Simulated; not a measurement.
# AlHO (singlet): wB97M-V, B2PLYP, RKS PBE0 over a scan of the scale of all distances, 6-31G, part 3 of 3

Gaussian basis; 6-31G, all electrons in the functionals, frozen cores in the correlation of double hybrids and RPA.

### Step 15. B2PLYP, 1.756

File in.yaml:

```yaml
crystal:
  periodic: [false, false, false]
  atoms:
    - {symbol: Al, position_ang: [0.000000, 0.000000, 2.516334]}
    - {symbol: O, position_ang: [0.000000, 0.000000, -0.424035]}
    - {symbol: H, position_ang: [0.000000, 0.000000, -2.092299]}
basis:
  gaussian: {orbitals: 6-31G}
magnetization: {spin_polarized: true, initial_magnetization: 0}
hamiltonian: {xc: {name: B2PLYP}}
correlation: {electrons: outside_noble_gas}
```

Run with:

```bash
$ dft run in.yaml --threads 1 --pin off --events-out ev --progress --plain --max-ram 2393MiB
```

The log of the run, cut to the lines that bear on the results:

```text
Functional definition: B2PLYP
  name "B2PLYP"
  cite "Grimme, J. Chem. Phys. 124, 034108 (2006) doi:10.1063/1.2148954"
  cite "Becke, Phys. Rev. A 38, 3098 (1988) doi:10.1103/PhysRevA.38.3098"
  cite "Lee, Yang & Parr, Phys. Rev. B 37, 785 (1988) doi:10.1103/PhysRevB.37.785"
[...]
245 factors; integrals over basis functions are off by at most 3.1e-4 eV
[...]
mean field -8645.79695313 eV, -317.7271776959 hartree, gradient 2.1e-6 eV, S^2 1.303409; 14 other end points of the search recorded, 0 dependent functions left out
6 core orbitals not correlated: weight in the atoms' cores, before any rotation towards them, 1.000 or more for the frozen orbitals, at most 0.000 for the correlated occupied ones
reference -8645.79709240 eV, -317.7271828140 hartree; 5, 5 occupied and 13, 13 virtual orbitals, 245 factors
second order -3.76434158 eV of doubles, -0.00000000 eV of singles
Total energy: -8646.81346463 eV, -317.7645338044 hartree
```

Run time: 5.5 s. Hardware: 1 thread of AMD EPYC 7R43, shared host.

From the report: ⟨S²⟩ of the determinant 1.303 (pure singlet: 0.00). The determinant is far from a pure spin state, so its energy mixes those of several spin states (harmless only where they are near-degenerate, as at dissociation).

From 1.000: +717.9 kJ/mol.

### Step 16. B2PLYP, 2.040

File in.yaml:

```yaml
crystal:
  periodic: [false, false, false]
  atoms:
    - {symbol: Al, position_ang: [0.000000, 0.000000, 2.923304]}
    - {symbol: O, position_ang: [0.000000, 0.000000, -0.492615]}
    - {symbol: H, position_ang: [0.000000, 0.000000, -2.430689]}
basis:
  gaussian: {orbitals: 6-31G}
magnetization: {spin_polarized: true, initial_magnetization: 0}
hamiltonian: {xc: {name: B2PLYP}}
correlation: {electrons: outside_noble_gas}
```

The command is unchanged.

The log of the run, cut to the lines that bear on the results:

```text
Functional definition: B2PLYP
  name "B2PLYP"
  cite "Grimme, J. Chem. Phys. 124, 034108 (2006) doi:10.1063/1.2148954"
  cite "Becke, Phys. Rev. A 38, 3098 (1988) doi:10.1103/PhysRevA.38.3098"
  cite "Lee, Yang & Parr, Phys. Rev. B 37, 785 (1988) doi:10.1103/PhysRevB.37.785"
[...]
245 factors; integrals over basis functions are off by at most 3.4e-4 eV
[...]
mean field -8645.23283487 eV, -317.7064467320 hartree, gradient 2.4e-6 eV, S^2 1.612202; 16 other end points of the search recorded, 0 dependent functions left out
6 core orbitals not correlated: weight in the atoms' cores, before any rotation towards them, 1.000 or more for the frozen orbitals, at most 0.000 for the correlated occupied ones
reference -8645.23298011 eV, -317.7064520696 hartree; 5, 5 occupied and 13, 13 virtual orbitals, 245 factors
second order -3.06521882 eV of doubles, -0.00000000 eV of singles
Total energy: -8646.06058919 eV, -317.7368661424 hartree
```

Run time: 11 s. Hardware: 1 thread of AMD EPYC 7R43, shared host.

From the report: ⟨S²⟩ of the determinant 1.612 (pure singlet: 0.00). The determinant is far from a pure spin state, so its energy mixes those of several spin states (harmless only where they are near-degenerate, as at dissociation).

From 1.000: +790.5 kJ/mol.

### Step 17. B2PLYP, 2.364

File in.yaml:

```yaml
crystal:
  periodic: [false, false, false]
  atoms:
    - {symbol: Al, position_ang: [0.000000, 0.000000, 3.387593]}
    - {symbol: O, position_ang: [0.000000, 0.000000, -0.570854]}
    - {symbol: H, position_ang: [0.000000, 0.000000, -2.816739]}
basis:
  gaussian: {orbitals: 6-31G}
magnetization: {spin_polarized: true, initial_magnetization: 0}
hamiltonian: {xc: {name: B2PLYP}}
correlation: {electrons: outside_noble_gas}
```

Launched as before.

The log of the run, cut to the lines that bear on the results:

```text
Functional definition: B2PLYP
  name "B2PLYP"
  cite "Grimme, J. Chem. Phys. 124, 034108 (2006) doi:10.1063/1.2148954"
  cite "Becke, Phys. Rev. A 38, 3098 (1988) doi:10.1103/PhysRevA.38.3098"
  cite "Lee, Yang & Parr, Phys. Rev. B 37, 785 (1988) doi:10.1103/PhysRevB.37.785"
[...]
248 factors; integrals over basis functions are off by at most 3.2e-4 eV
[...]
mean field -8644.89700311 eV, -317.6941051426 hartree, gradient 1.4e-6 eV, S^2 1.830368; 17 other end points of the search recorded, 0 dependent functions left out
6 core orbitals not correlated: weight in the atoms' cores, before any rotation towards them, 1.000 or more for the frozen orbitals, at most 0.000 for the correlated occupied ones
reference -8644.89715819 eV, -317.6941108418 hartree; 5, 5 occupied and 13, 13 virtual orbitals, 248 factors
second order -2.60019463 eV of doubles, -0.00000000 eV of singles
Total energy: -8645.59921074 eV, -317.7199107972 hartree
```

Run time: 10 s. Hardware: 1 thread of AMD EPYC 7R43, shared host.

From the report: ⟨S²⟩ of the determinant 1.830 (pure singlet: 0.00). The determinant is far from a pure spin state, so its energy mixes those of several spin states (harmless only where they are near-degenerate, as at dissociation).

From 1.000: +835.0 kJ/mol.

### Step 18. RKS PBE0, 1.482

File in.yaml:

```yaml
crystal:
  periodic: [false, false, false]
  atoms:
    - {symbol: Al, position_ang: [0.000000, 0.000000, 2.123694]}
    - {symbol: O, position_ang: [0.000000, 0.000000, -0.357870]}
    - {symbol: H, position_ang: [0.000000, 0.000000, -1.765824]}
basis:
  gaussian: {orbitals: 6-31G}
hamiltonian: {xc: {name: PBE0}}
```

The command is unchanged.

The log of the run, cut to the lines that bear on the results:

```text
Functional definition: PBE0
  name "PBE0"
  cite "Adamo & Barone, J. Chem. Phys. 110, 6158 (1999) doi:10.1063/1.478522"
  cite "Perdew, Burke & Ernzerhof, Phys. Rev. Lett. 77, 3865 (1996) doi:10.1103/PhysRevLett.77.3865"
  parent pbe
[...]
245 factors; integrals over basis functions are off by at most 3.1e-4 eV
[...]
mean field -8649.85914826 eV, -317.8764606133 hartree, gradient 2.2e-5 eV, S^2 0.000000; 0 other end points of the search recorded, 0 dependent functions left out
reference -8649.85917032 eV, -317.8764614240 hartree; 11, 11 occupied and 13, 13 virtual orbitals, 245 factors
Total energy: -8649.85917032 eV, -317.8764614240 hartree
```

It took 0.51 s on 1 thread of AMD EPYC 7R43, shared host.

### Step 19. RKS PBE0, 1.756

File in.yaml:

```yaml
crystal:
  periodic: [false, false, false]
  atoms:
    - {symbol: Al, position_ang: [0.000000, 0.000000, 2.516334]}
    - {symbol: O, position_ang: [0.000000, 0.000000, -0.424035]}
    - {symbol: H, position_ang: [0.000000, 0.000000, -2.092299]}
basis:
  gaussian: {orbitals: 6-31G}
hamiltonian: {xc: {name: PBE0}}
```

Same command.

The log of the run, cut to the lines that bear on the results:

```text
Functional definition: PBE0
  name "PBE0"
  cite "Adamo & Barone, J. Chem. Phys. 110, 6158 (1999) doi:10.1063/1.478522"
  cite "Perdew, Burke & Ernzerhof, Phys. Rev. Lett. 77, 3865 (1996) doi:10.1103/PhysRevLett.77.3865"
  parent pbe
[...]
245 factors; integrals over basis functions are off by at most 3.1e-4 eV
[...]
mean field -8647.18174443 eV, -317.7780678377 hartree, gradient 3.4e-5 eV, S^2 0.000000; 0 other end points of the search recorded, 0 dependent functions left out
reference -8647.18176743 eV, -317.7780686827 hartree; 11, 11 occupied and 13, 13 virtual orbitals, 245 factors
Total energy: -8647.18176743 eV, -317.7780686827 hartree
```

Wall time 0.54 s (1 thread of AMD EPYC 7R43, shared host).

### Step 20. RKS PBE0, 2.040

File in.yaml:

```yaml
crystal:
  periodic: [false, false, false]
  atoms:
    - {symbol: Al, position_ang: [0.000000, 0.000000, 2.923304]}
    - {symbol: O, position_ang: [0.000000, 0.000000, -0.492615]}
    - {symbol: H, position_ang: [0.000000, 0.000000, -2.430689]}
basis:
  gaussian: {orbitals: 6-31G}
hamiltonian: {xc: {name: PBE0}}
```

Same command.

The log of the run, cut to the lines that bear on the results:

```text
Functional definition: PBE0
  name "PBE0"
  cite "Adamo & Barone, J. Chem. Phys. 110, 6158 (1999) doi:10.1063/1.478522"
  cite "Perdew, Burke & Ernzerhof, Phys. Rev. Lett. 77, 3865 (1996) doi:10.1103/PhysRevLett.77.3865"
  parent pbe
[...]
245 factors; integrals over basis functions are off by at most 3.4e-4 eV
[...]
mean field -8645.17230280 eV, -317.7042222198 hartree, gradient 3.1e-5 eV, S^2 0.000000; 4 other end points of the search recorded, 0 dependent functions left out
reference -8645.17232807 eV, -317.7042231483 hartree; 11, 11 occupied and 13, 13 virtual orbitals, 245 factors
Total energy: -8645.17232807 eV, -317.7042231483 hartree
```

Run time: 0.85 s. Hardware: 1 thread of AMD EPYC 7R43, shared host.

### Step 21. RKS PBE0, 2.364

File in.yaml:

```yaml
crystal:
  periodic: [false, false, false]
  atoms:
    - {symbol: Al, position_ang: [0.000000, 0.000000, 3.387593]}
    - {symbol: O, position_ang: [0.000000, 0.000000, -0.570854]}
    - {symbol: H, position_ang: [0.000000, 0.000000, -2.816739]}
basis:
  gaussian: {orbitals: 6-31G}
hamiltonian: {xc: {name: PBE0}}
```

Same command.

The log of the run, cut to the lines that bear on the results:

```text
Functional definition: PBE0
  name "PBE0"
  cite "Adamo & Barone, J. Chem. Phys. 110, 6158 (1999) doi:10.1063/1.478522"
  cite "Perdew, Burke & Ernzerhof, Phys. Rev. Lett. 77, 3865 (1996) doi:10.1103/PhysRevLett.77.3865"
  parent pbe
[...]
248 factors; integrals over basis functions are off by at most 3.2e-4 eV
[...]
mean field -8643.59772129 eV, -317.6463574166 hartree, gradient 6.6e-6 eV, S^2 0.000000; 13 other end points of the search recorded, 0 dependent functions left out
reference -8643.59774862 eV, -317.6463584207 hartree; 11, 11 occupied and 13, 13 virtual orbitals, 248 factors
Total energy: -8643.59774862 eV, -317.6463584207 hartree
```

It took 2.3 s on 1 thread of AMD EPYC 7R43, shared host.

### Step 22. The comparison

The yardstick is full CI for this spin, exact in this basis with these frozen cores. It comes from earlier runs at the same points. Energies in kJ/mol, counted from 1.000; blanks weren't run or aren't comparable.

```
   level  0.895  1.000  1.117  1.324  1.482  1.756  2.040   2.364
     FCI  124.0    0.0   39.1  246.4  408.8  621.6  739.9   779.6
 wB97M-V  116.6    0.0   45.6  269.3  453.4  724.5  823.9   878.0
  B2PLYP  118.1    0.0   42.8  256.7  429.0  717.9  790.5   835.0
RKS PBE0  114.9    0.0   46.4  268.1  447.5  705.8  899.7  1051.6
```

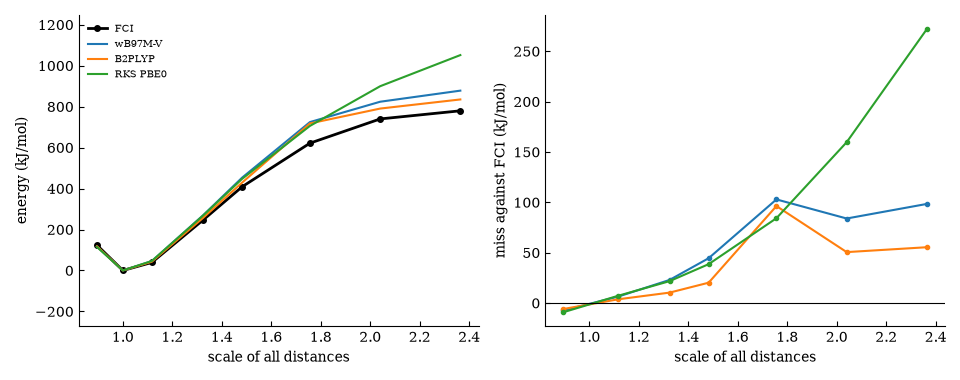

Left: the curves (the axis may cut off levels that run far away). Right: misses against FCI, in the same colours.

Largest miss and mean time a point (FCI took 5 min a point; shared hosts):

```
   level  largest miss (kJ/mol)  where  time a point
 wB97M-V                 +102.9  1.756          10 s
  B2PLYP                  +96.3  1.756         3.9 s
RKS PBE0                 +272.0  2.364           1 s
```

### Step 23. What came out

What follows sums up all 3 parts.

```
              quantity                  value
 span of the FCI curve           779.6 kJ/mol
 largest miss, wB97M-V  +102.9 kJ/mol (1.756)
  largest miss, B2PLYP   +96.3 kJ/mol (1.756)
largest miss, RKS PBE0  +272.0 kJ/mol (2.364)
```

What this shows: Misses are known at 7 of 7 points at best, and only functionals with that many are ranked. Of the functionals, B2PLYP keep the smallest largest miss at the points compared (at most 96.3 kJ/mol) and RKS PBE0 strays most (272.0 kJ/mol, at 2.364). wB97M-V, B2PLYP clearly break the spin symmetry at some points (⟨S²⟩ up to 1.83 above the pure value), so energy there is bought with a mixed spin. Functionals and the yardstick converge differently with the basis, so part of each miss in 6-31G is the basis.
